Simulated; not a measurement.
# CeO2: lattice thermal conductivity against temperature, fitted and tested on a withheld row

System: CeO2, 1 Ce and 2 O in the cell, space group Fm-3m. Cell as run: a = 3.845, b = 3.845, c = 3.845 Å, angles 60.0, 60.0, 60.0°, 3 atoms. From the study “Heat carried by phonons in CeO2 (Fm-3m)”.

Method: DFT r2SCAN, scalar-relativistic, plane waves, PAW. Settings shared by all rows: cutoff 500 eV, 6×6×6 k-mesh, fixed occupations, third order supercell 3×3×3, pair cutoff 4.608 Å, distances inside cutoff 4, atoms in the supercell 81, q-mesh of the transport sums 19×19×19, isotopes natural, dipole term asked on, 6×6×6 q-mesh. The program's warnings: phonon interpolation lacks quadrupole term and rigid motions undeclared. A measured thermal conductivity near room temperature is 10.8 W/m/K (arXiv:1611.05481); the calculated 12.6 W/m/K differs by +16 %. Four-phonon, defect and boundary scattering, which are left out, would lower the calculated value; thermal expansion is left out too. The conductivities include the coherence part between close branches; the shares for grains, isotopes, branches and paths are of the relaxation-time populations alone. Cubic couplings among atoms farther apart than the pair cutoff are dropped, and neither the cutoff nor the q-mesh was shown to be converged here.

The table, with one value held back:

```tsv
temperature (K)	lattice thermal conductivity (W/m/K)
100	42.68
150	25.53
200	18.77
300	12.55
400	9.54
500	7.74
600	?
800	5.06
```

Fit the rows given and predict the lattice thermal conductivity at temperature = 600 K.

**Law.** When phonons scatter mainly on other phonons, their number grows with T and κ falls roughly as 1/T at high temperature, a straight line of ln κ against ln T. Only rows from 300 K up are used. In symbols, ln κ = c0 + c1 ln T, with lattice thermal conductivity in W/m/K.

**Fit.** Least squares on 4 rows: the means are 6.14863 for ln T and 2.11325 for ln κ; the sums about the means are Sxx = 0.514179 and Sxy = -0.475628. So c1 = Sxy/Sxx = -0.92502 and c0 = 2.11325 − c1 × 6.14863 = 7.8009.

```tsv
temperature (K)	ln T	ln κ	computed	fit	computed − fit
300	5.7038	2.5297	12.55	12.488	0.062
400	5.9915	2.2555	9.54	9.570	-0.030
500	6.2146	2.0464	7.74	7.786	-0.046
800	6.6846	1.6214	5.06	5.041	0.019
```

The exponent is c1 = -0.925, against −1 for the simple law.

**Prediction.** At temperature = 600 K, ln T = 6.3969, the fit gives ln κ = 1.8836, so the law predicts 6.577 W/m/K. The computed value is 6.55 W/m/K, 0.027 below the prediction (0.4 % of it). The row lies between fitted rows, so this is an interpolation.

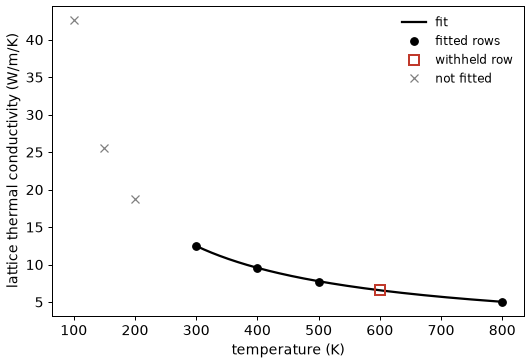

The rows, the fitted law and the withheld row.

Cost of the run (finite-displacement phonons and thermal conductivity, r2SCAN, CeO2, 3 atoms in the unit cell, k-mesh 6×6×6, cutoff 500 eV, q-mesh 6×6×6, third-order supercell 3×3×3, dense mesh 19×19×19): 6.5 min of wall time on 1 × NVIDIA GB200 with 18 threads of Arm Neoverse V2, shared host.

[Logs are printed without paths, hosts, clocks, repeated set-up lines and the standing remarks that a program may print on its own settings, such as how far it seeks lower states.]

[Hosts, paths, dates, database ids (printed as entryN), source tags and the programs' standing remarks are cut or masked in the printed files.]

[A step with changed settings may run another functional than the one named; its input shows which.]
